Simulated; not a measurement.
# How the lattice of ZnAg takes up heat

ZnAg, cubic, space group Pm3̄m (No. 221), a = 3.117 Å. The phonons behind the curve were computed with PBEsol by density-functional perturbation theory on 4 × 4 × 4 wavevectors (a plane-wave cutoff of 420 eV and 16 × 16 × 16 k-points), at the computed lattice constants.

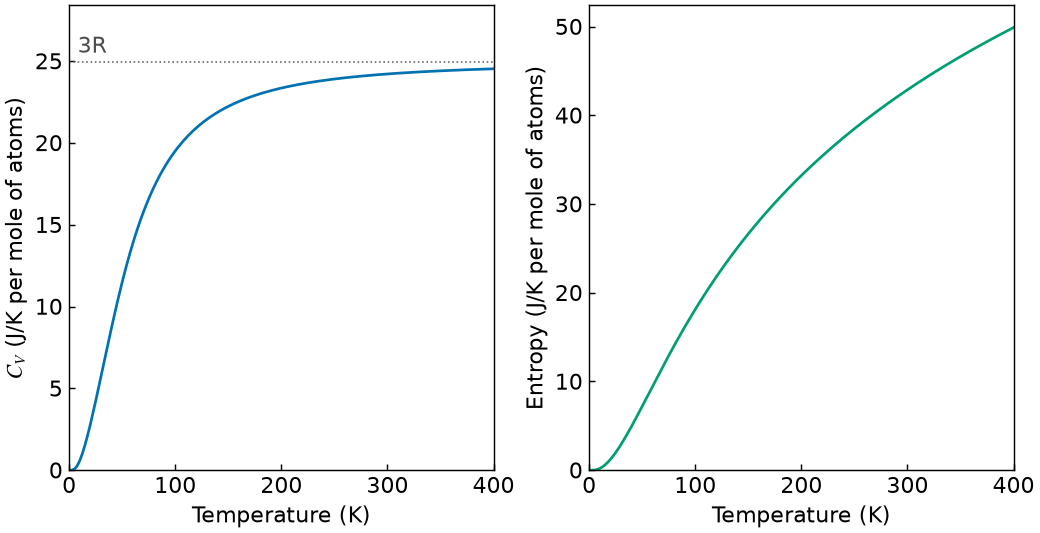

At 300 K the heat capacity is 24.2 J/K per mole of atoms, 97 % of the classical 3R = 24.9. Half of 3R is reached at 54 K and 90 % at 157 K. The highest phonon frequency is 189 cm⁻¹, which corresponds to 272 K: far below that temperature the stiffest modes are hardly excited. The vibrational entropy at 300 K is 42.9 J/K per mole of atoms. The calculation is harmonic and at constant volume, so a measured heat capacity at constant pressure lies somewhat higher at high temperature.

Run time: 9.3 min on 4 threads of Arm Neoverse V1, shared host (DFPT phonons, PBEsol, ZnAg, 2 atoms, k-mesh 16×16×16, cutoff 420 eV, q-mesh 4×4×4).
